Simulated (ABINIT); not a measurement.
# How the form of the self-energy moves the gap of CaF2 (Fluorite), part 2 of 2

Wanted: the gap of CaF2 (Fluorite) under several approximations, with cost.

ABINIT 10.8.3; PBE and many-body steps on it, plane waves. Known limits of the many-body steps: not at the basis limit.

So far. Step 5 (G0W0, Hybertsen-Louie plasmon pole): Against G0W0 in ABINIT (6×6×6 mesh, 133 bands, screening to 190.5 eV, Godby-Needs plasmon pole), the gap moves by +0.603 eV. Step 6 (G0W0, von der Linden-Horsch plasmon pole): Against G0W0 in ABINIT (6×6×6 mesh, 133 bands, screening to 190.5 eV, Godby-Needs plasmon pole), the gap moves by +0.235 eV.

## 7. G0W0, Engel-Farid plasmon pole

Level of this step: G0W0 on PBE, plane waves, norm-conserving pseudopotentials (ABINIT).

The input, run.abi:

```
acell 3*1.0 Angstrom
rprim 
  0.000000000000 2.731000000000 2.731000000000
  2.731000000000 0.000000000000 2.731000000000
  2.731000000000 2.731000000000 -0.000000000000
ntypat 2
znucl 20 9
natom 3
typat 1 2 2
xred 
  0.000000000000 0.000000000000 0.000000000000
  0.250000000000 0.250000000000 0.250000000000
  0.750000000000 0.750000000000 0.750000000000
pp_dirpath "pseudos"
pseudos "Ca.upf, F.upf"
ecut 36
ngkpt 6 6 6
nshiftk 1
shiftk 0 0 0
kptopt 1
chksymbreak 0
istwfk *1
occopt 1
irdwfk 1
optdriver 4
nband 133
gwcalctyp 0
ecutsigx 36
symsigma 1
nkptgw 2
kptgw 
  0.5000000000 0.5000000000 0.0000000000
  0.0000000000 0.0000000000 0.0000000000
bdgw 
  10 14
  10 15
ecuteps 7
irdscr 1
ppmodel 4
indata_prefix "in"
outdata_prefix "out"
tmpdata_prefix "tmp"
```

Launch:

```bash
$ OMP_NUM_THREADS=1 mpirun -n 4 abinit run.abi > log
```

The log of the run:

```text
.Version 10.8.3 of ABINIT. v10.8.2 released Aug 2026.

 Symmetries : space group Fm -3 m (#225); Bravais cF (face-center cubic)
[... echo of the input left out ...]
== DATASET  1 ==================================================================
-   mpi_nproc: 4, omp_nthreads: 1 (-1 if OMP is not activated)

--- !DatasetInfo
iteration_state: {dtset: 1, }
dimensions: {natom: 3, nkpt: 16, mband: 133, nsppol: 1, nspinor: 1, nspden: 1, mpw: 2874, }
cutoff_energies: {ecut:  36.0, pawecutdg:  -1.0, }
[...]
Band     E0 <VxcDFT>   SigX SigC(E0)      Z dSigC/dE  Sig(E)    E-E0       E
[...]
14  10.399 -14.763  -7.265  -4.054   0.880  -0.137 -11.734   3.029  13.428
       15  10.399 -14.763  -7.265  -4.054   0.880  -0.137 -11.734   3.029  13.428

== END DATASET(S) ==============================================================
================================================================================

 -outvars: echo values of variables after computation  --------
           etotal      0.0000000000E+00
            nband         133
             nkpt          16
          spgroup         225
 [... the other variables as echoed above ...]

 Calculation completed.
```

Elapsed: 13 s, on 4 MPI ranks of Arm Neoverse V1, shared host; peak memory 1.6 GiB; 51 s of CPU time.

Numbers from this step:

```
G0W0 gap on the points computed              : 10.39 eV
starting gap on the mesh                     : 7.332 eV
k of the valence top                         : 0.5, 0.5, 0
k of the conduction bottom                   : 0, 0, 0
least direct G0W0 gap on the computed points : 10.72 eV
```

Against G0W0 in ABINIT (6×6×6 mesh, 133 bands, screening to 190.5 eV, Godby-Needs plasmon pole), the gap moves by +0.089 eV.

## 8. One-shot Hartree-Fock

This step: one-shot Hartree-Fock on PBE, plane waves, norm-conserving pseudopotentials.

Edit run.abi of step 7 so:

```diff
@@ -25,4 +25,4 @@
 optdriver 4
-nband 133
-gwcalctyp 0
+nband 16
+gwcalctyp 5
 ecutsigx 36
@@ -36,5 +36,4 @@
   10 15
-ecuteps 7
-irdscr 1
-ppmodel 4
+ixc_sigma 40
+fftgw 31
 indata_prefix "in"
```

The log of the run:

```text
.Version 10.8.3 of ABINIT. v10.8.2 released Aug 2026.

 Symmetries : space group Fm -3 m (#225); Bravais cF (face-center cubic)
[... echo of the input left out ...]
== DATASET  1 ==================================================================
-   mpi_nproc: 4, omp_nthreads: 1 (-1 if OMP is not activated)

--- !DatasetInfo
iteration_state: {dtset: 1, }
dimensions: {natom: 3, nkpt: 16, mband: 16, nsppol: 1, nspinor: 1, nspden: 1, mpw: 2874, }
cutoff_energies: {ecut:  36.0, pawecutdg:  -1.0, }
[...]
Band     E0 <VxcDFT>   SigX SigC(E0)      Z dSigC/dE  Sig(E)    E-E0       E
[...]
14  10.399 -14.763  -7.265   0.000   1.000   0.000  -7.265   7.498  17.897
       15  10.399 -14.763  -7.265   0.000   1.000   0.000  -7.265   7.498  17.897

== END DATASET(S) ==============================================================
================================================================================

 -outvars: echo values of variables after computation  --------
           etotal      0.0000000000E+00
            nband          16
             nkpt          16
          spgroup         225
 [... the other variables as echoed above ...]

 Calculation completed.
```

It took 3.1 s on 4 MPI ranks; peak memory 0.82 GiB.

Numbers from this step:

* quasiparticle gap on the points computed: 19.08 eV
* starting gap on the mesh: 7.332 eV
* k of the valence top: 0.5, 0.5, 0
* k of the conduction bottom: 0, 0, 0
* least direct quasiparticle gap on the computed points: 19.36 eV

Against G0W0 in ABINIT (6×6×6 mesh, 133 bands, screening to 190.5 eV, Godby-Needs plasmon pole), the gap moves by +8.781 eV.

## 9. Screening, 6×6×6 mesh, 133 bands, screening to 190.5 eV

This step: RPA screening on PBE, plane waves, norm-conserving pseudopotentials.

Edit run.abi of step 8 so:

```diff
@@ -24,16 +24,14 @@
 irdwfk 1
-optdriver 4
-nband 16
-gwcalctyp 5
-ecutsigx 36
-symsigma 1
-nkptgw 2
-kptgw 
-  0.5000000000 0.5000000000 0.0000000000
-  0.0000000000 0.0000000000 0.0000000000
-bdgw 
-  10 14
-  10 15
-ixc_sigma 40
-fftgw 31
+optdriver 3
+nband 133
+ecuteps 7
+inclvkb 2
+awtr 1
+symchi 1
+gwcalctyp 2
+nfreqre 16
+freqremax 40 eV
+nfreqim 8
+spmeth 1
+nomegasf 120
 indata_prefix "in"
```

The log of the run:

```text
.Version 10.8.3 of ABINIT. v10.8.2 released Aug 2026.

 Symmetries : space group Fm -3 m (#225); Bravais cF (face-center cubic)
[... echo of the input left out ...]
== DATASET  1 ==================================================================
-   mpi_nproc: 4, omp_nthreads: 1 (-1 if OMP is not activated)

--- !DatasetInfo
iteration_state: {dtset: 1, }
dimensions: {natom: 3, nkpt: 16, mband: 133, nsppol: 1, nspinor: 1, nspden: 1, mpw: 2874, }
cutoff_energies: {ecut:  36.0, pawecutdg:  -1.0, }
electrons: {nelect:   2.40000000E+01, charge:   0.00000000E+00, occopt:   1.00000000E+00, tsmear:   1.00000000E-02, }

 SCREENING: Calculation of the susceptibility and dielectric matrices

 Based on a program developped by R.W. Godby, V. Olevano, G. Onida, and L. Reining.
 Incorporated in ABINIT by V. Olevano, G.-M. Rignanese, and M. Torrent.
.Using double precision arithmetic ; gwpc =  8

[... cell and pseudopotentials left out ...]
--------------------------------------------------------------------------------

 ==== K-mesh for the wavefunctions ====
 Number of points in the irreducible wedge :    16
[... list of points left out ...]
 Together with 48 symmetry operations and time-reversal symmetry
 yields   216 points in the full Brillouin Zone.

 ==== Q-mesh for the screening function ====
 Number of points in the irreducible wedge :    16
[... list of points left out ...]
 Together with 48 symmetry operations and time-reversal symmetry
 yields   216 points in the full Brillouin Zone.

 setmesh: FFT mesh size selected  =    30x   30x   30
          total number of points  =        27000

 vcoul_init : cutoff-mode = AUXILIARY_FUNCTION
 q-points for optical limit:   1
     1)      0.000010    0.000020    0.000030

- screening: taking advantage of time-reversal symmetry
- Maximum band index for partially occupied states nbvw = 12
- Remaining bands to be divided among processors   nbcw = 121
- Number of bands treated by each node ~30

 Number of electrons calculated from density =   24.0000; Expected =   24.0000
 average of density, n =  0.087301
 r_s =    1.3984
 omega_plasma =   28.5013 [eV]

 calculating chi0 at frequencies [eV] :
  1    0.000000E+00    0.000000E+00
  2    2.666667E+00    0.000000E+00
  3    5.333333E+00    0.000000E+00
[...]
23    0.000000E+00    7.258797E+01
 24    0.000000E+00    1.022046E+02

--------------------------------------------------------------------------------
  q-point number  1        q = ( 0.000000, 0.000000, 0.000000) [r.l.u.]
--------------------------------------------------------------------------------
[... chi0 elements left out ...]
  [... further frequencies ...]

 No. of calculated frequencies >  15, stop printing
 For q-point:  0.000010 0.000020 0.000030
  dielectric constant =   2.1832
  dielectric constant without local fields =   2.3684

  Average fulfillment of the sum rule on Im[epsilon] for q-point    1 :     68.27  [%]
[... wings left out ...]
  q-point number  2        q = ( 0.166667, 0.000000, 0.000000) [r.l.u.]
--------------------------------------------------------------------------------
[... chi0 elements left out ...]
  [... further frequencies ...]

 No. of calculated frequencies >  15, stop printing
  Average fulfillment of the sum rule on Im[epsilon] for q-point    2 :     79.61  [%]

 [... 14 further q-points ...]
```

The job ended after 9 min (4 MPI ranks; peak memory 2 GiB).

This step gave:

* ε∞ with local fields, on this mesh, along the program's q direction: 2.183
* the same without local fields: 2.368
* plasma frequency: 28.50 eV
* plane waves in the screening matrix: 259

## 10. G0W0, contour deformation

This step: G0W0 on PBE, plane waves, norm-conserving pseudopotentials.

Edit run.abi of step 9 so:

```diff
@@ -24,14 +24,16 @@
 irdwfk 1
-optdriver 3
+optdriver 4
 nband 133
+gwcalctyp 2
+ecutsigx 36
+symsigma 1
+nkptgw 2
+kptgw 
+  0.5000000000 0.5000000000 0.0000000000
+  0.0000000000 0.0000000000 0.0000000000
+bdgw 
+  10 14
+  10 15
 ecuteps 7
-inclvkb 2
-awtr 1
-symchi 1
-gwcalctyp 2
-nfreqre 16
-freqremax 40 eV
-nfreqim 8
-spmeth 1
-nomegasf 120
+irdscr 1
 indata_prefix "in"
```

The log of the run:

```text
.Version 10.8.3 of ABINIT. v10.8.2 released Aug 2026.

 Symmetries : space group Fm -3 m (#225); Bravais cF (face-center cubic)
[... echo of the input left out ...]
== DATASET  1 ==================================================================
-   mpi_nproc: 4, omp_nthreads: 1 (-1 if OMP is not activated)

--- !DatasetInfo
iteration_state: {dtset: 1, }
dimensions: {natom: 3, nkpt: 16, mband: 133, nsppol: 1, nspinor: 1, nspden: 1, mpw: 2874, }
cutoff_energies: {ecut:  36.0, pawecutdg:  -1.0, }
[...]
Band     E0 <VxcDFT>   SigX SigC(E0)      Z dSigC/dE  Sig(E)    E-E0       E
[...]
15  10.399 -14.763  -7.265  -3.965   0.851  -0.175 -11.757   3.006  13.406
       15   0.000   0.000   0.000  -0.001   0.000   0.000  -0.001  -0.001  -0.001

== END DATASET(S) ==============================================================
================================================================================

 -outvars: echo values of variables after computation  --------
           etotal      0.0000000000E+00
            nband         133
             nkpt          16
          spgroup         225
 [... the other variables as echoed above ...]

 Calculation completed.
```

Run time: 18 s. Hardware: 4 MPI ranks; peak memory 2.2 GiB; 73 s of CPU time.

Numbers from this step:

* G0W0 gap on the points computed: 10.28 eV
* starting gap on the mesh: 7.332 eV
* k of the valence top: 0.5, 0.5, 0
* k of the conduction bottom: 0, 0, 0
* least direct G0W0 gap on the computed points: 10.60 eV

Against G0W0 in ABINIT (6×6×6 mesh, 133 bands, screening to 190.5 eV, Godby-Needs plasmon pole), the gap moves by −0.018 eV.

## 11. Screening, 6×6×6 mesh, 133 bands, screening to 190.5 eV

This step: RPA screening on PBE, plane waves, norm-conserving pseudopotentials.

Edit run.abi of step 10 so:

```diff
@@ -24,16 +24,11 @@
 irdwfk 1
-optdriver 4
+optdriver 3
 nband 133
-gwcalctyp 2
-ecutsigx 36
-symsigma 1
-nkptgw 2
-kptgw 
-  0.5000000000 0.5000000000 0.0000000000
-  0.0000000000 0.0000000000 0.0000000000
-bdgw 
-  10 14
-  10 15
 ecuteps 7
-irdscr 1
+inclvkb 2
+awtr 1
+symchi 1
+gwcalctyp 1
+nfreqre 0
+nfreqim 16
 indata_prefix "in"
```

The log of the run:

```text
.Version 10.8.3 of ABINIT. v10.8.2 released Aug 2026.

 Symmetries : space group Fm -3 m (#225); Bravais cF (face-center cubic)
[... echo of the input left out ...]
== DATASET  1 ==================================================================
-   mpi_nproc: 4, omp_nthreads: 1 (-1 if OMP is not activated)

--- !DatasetInfo
iteration_state: {dtset: 1, }
dimensions: {natom: 3, nkpt: 16, mband: 133, nsppol: 1, nspinor: 1, nspden: 1, mpw: 2874, }
cutoff_energies: {ecut:  36.0, pawecutdg:  -1.0, }
[...]
No. of calculated frequencies >  15, stop printing
 For q-point:  0.000010 0.000020 0.000030
  dielectric constant =   2.1793
  dielectric constant without local fields =   2.3639

  Average fulfillment of the sum rule on Im[epsilon] for q-point    1 :     68.27  [%]
[... wings left out ...]
  q-point number  2        q = ( 0.166667, 0.000000, 0.000000) [r.l.u.]
--------------------------------------------------------------------------------
[... chi0 elements left out ...]
  [... further frequencies ...]

 No. of calculated frequencies >  15, stop printing
  Average fulfillment of the sum rule on Im[epsilon] for q-point    2 :     79.61  [%]

 [... 14 further q-points ...]
```

The job ended after 15 min (4 MPI ranks; peak memory 1.8 GiB; 62 min of CPU time).

This step gave:

```
ε∞ with local fields, on this mesh, along the program's q direction : 2.179
the same without local fields                                       : 2.364
plasma frequency                                                    : 28.50 eV
plane waves in the screening matrix                                 : 259
```

## 12. G0W0, analytic continuation

This step: G0W0 on PBE, plane waves, norm-conserving pseudopotentials.

Edit run.abi of step 11 so:

```diff
@@ -24,11 +24,18 @@
 irdwfk 1
-optdriver 3
+optdriver 4
 nband 133
+gwcalctyp 1
+ecutsigx 36
+symsigma 1
+nkptgw 2
+kptgw 
+  0.5000000000 0.5000000000 0.0000000000
+  0.0000000000 0.0000000000 0.0000000000
+bdgw 
+  10 14
+  10 15
 ecuteps 7
-inclvkb 2
-awtr 1
-symchi 1
-gwcalctyp 1
-nfreqre 0
-nfreqim 16
+irdscr 1
+nomegasi 12
+omegasimax 25 eV
 indata_prefix "in"
```

The log of the run:

```text
.Version 10.8.3 of ABINIT. v10.8.2 released Aug 2026.

 Symmetries : space group Fm -3 m (#225); Bravais cF (face-center cubic)
[... echo of the input left out ...]
== DATASET  1 ==================================================================
-   mpi_nproc: 4, omp_nthreads: 1 (-1 if OMP is not activated)

--- !DatasetInfo
iteration_state: {dtset: 1, }
dimensions: {natom: 3, nkpt: 16, mband: 133, nsppol: 1, nspinor: 1, nspden: 1, mpw: 2874, }
cutoff_energies: {ecut:  36.0, pawecutdg:  -1.0, }
[...]
Band     E0 <VxcDFT>   SigX SigC(E0)      Z dSigC/dE  Sig(E)    E-E0       E
[...]
15   5.524 -14.763  -7.265  -3.974   0.858  -0.166 -11.791   2.972   8.495
       15   0.000   0.000   0.000  -0.008  -0.003  -0.004  -0.020  -0.020  -0.020

== END DATASET(S) ==============================================================
================================================================================

 -outvars: echo values of variables after computation  --------
           etotal      0.0000000000E+00
            nband         133
             nkpt          16
          spgroup         225
 [... the other variables as echoed above ...]

 Calculation completed.
```

It took 24 s on 4 MPI ranks; peak memory 2 GiB.

Numbers from this step:

| Item | Value |
| --- | --- |
| G0W0 gap on the points computed | 10.27 eV |
| starting gap on the mesh | 7.332 eV |
| k of the valence top | 0.5, 0.5, 0 |
| k of the conduction bottom | 0, 0, 0 |
| least direct G0W0 gap on the computed points | 10.58 eV |

Against G0W0 in ABINIT (6×6×6 mesh, 133 bands, screening to 190.5 eV, Godby-Needs plasmon pole), the gap moves by −0.035 eV.

## 13. The runs together

Times are wall times on 4 MPI ranks of Arm Neoverse V1, shared host, good to a factor of about two. A run's time includes the screening step that it read.

```csv
run,mesh,bands,screening cutoff (eV),DFT gap (eV),gap on the mesh (eV),direct (eV),ε∞ used,time
"G0W0, Godby-Needs plasmon pole",6×6×6,133,190.5,7.332,10.302,10.623,2.18,5 min
"G0W0, Hybertsen-Louie plasmon pole",6×6×6,133,190.5,7.332,10.905,11.225,2.18,5 min
"G0W0, von der Linden-Horsch plasmon pole",6×6×6,133,190.5,7.332,10.537,10.882,2.18,4.7 min
"G0W0, Engel-Farid plasmon pole",6×6×6,133,190.5,7.332,10.391,10.717,2.18,4.7 min
one-shot Hartree-Fock,6×6×6,-,-,7.332,19.083,19.360,-,3.1 s
"G0W0, contour deformation",6×6×6,133,190.5,7.332,10.284,10.596,2.18,9.3 min
"G0W0, analytic continuation",6×6×6,133,190.5,7.332,10.267,10.579,2.18,16 min
```

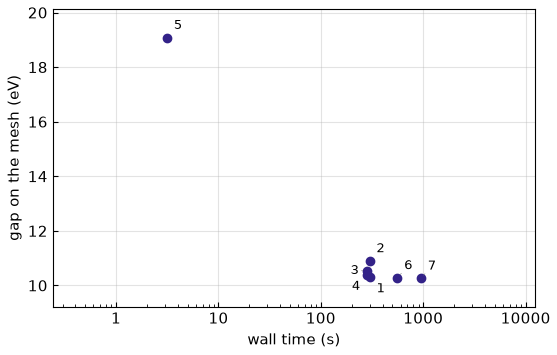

Result against wall time. Points are numbered: 1 G0W0, Godby-Needs plasmon ; 2 G0W0, Hybertsen-Louie plas; 3 G0W0, von der Linden-Horsc; 4 G0W0, Engel-Farid plasmon ; 5 one-shot Hartree-Fock; 6 G0W0, contour deformation; 7 G0W0, analytic continuatio.

## 14. Summary of results

| Quantity | Value |
| --- | --- |
| G0W0, Godby-Needs plasmon pole | 10.302 eV |
| G0W0, Hybertsen-Louie plasmon pole | 10.905 eV |
| G0W0, von der Linden-Horsch plasmon pole | 10.537 eV |
| G0W0, Engel-Farid plasmon pole | 10.391 eV |
| one-shot Hartree-Fock | 19.083 eV |
| G0W0, contour deformation | 10.284 eV |
| G0W0, analytic continuation | 10.267 eV |
| known limits | not at the basis limit |

**Reading.** G0W0, Hybertsen-Louie plasmon pole: +0.603 eV against G0W0, Godby-Needs plasmon pole. G0W0, von der Linden-Horsch plasmon pole: +0.235 eV against G0W0, Godby-Needs plasmon pole. G0W0, Engel-Farid plasmon pole: +0.089 eV against G0W0, Godby-Needs plasmon pole. One-shot Hartree-Fock: +8.781 eV against G0W0, Godby-Needs plasmon pole. G0W0, contour deformation: −0.018 eV against G0W0, Godby-Needs plasmon pole. G0W0, analytic continuation: −0.035 eV against G0W0, Godby-Needs plasmon pole. Bare exchange alone opens the gap to 19.08 eV; against G0W0, correlation takes back 8.78 eV. Bands and cutoff are finite, so the gap is not at the basis limit. The miss can reach some tenths of an eV and take either sign; the mesh is an error of its own. In the G0W0 runs levels were corrected at 2 k points alone, so a gap called «on the mesh» is the least over those, and an edge elsewhere would be missed.

[Paths, hosts, dates, memory and timing lines, banners, echoed tables and standing remarks are left out of the program output.]

[Logs are printed without paths, hosts, clocks, repeated set-up lines and the standing remarks that a program may print on its own settings, such as how far it seeks lower states.]

[Runs of the session that timed out or met a known fault of the program may be left out.]

[Hosts, paths, dates, database ids (printed as entryN), source tags and the programs' standing remarks are cut or masked in the printed files.]

[G0W0 gaps are taken among the corrected bands and points alone; a level outside them can change the order at an edge.]

[Where the unnamed code stands beside ABINIT at settings called matched, ABINIT's density can come from a denser mesh and the files from another edition; pairs whose starting gaps differed by over 0.03 eV were left out, so agreement reads better than it is.]
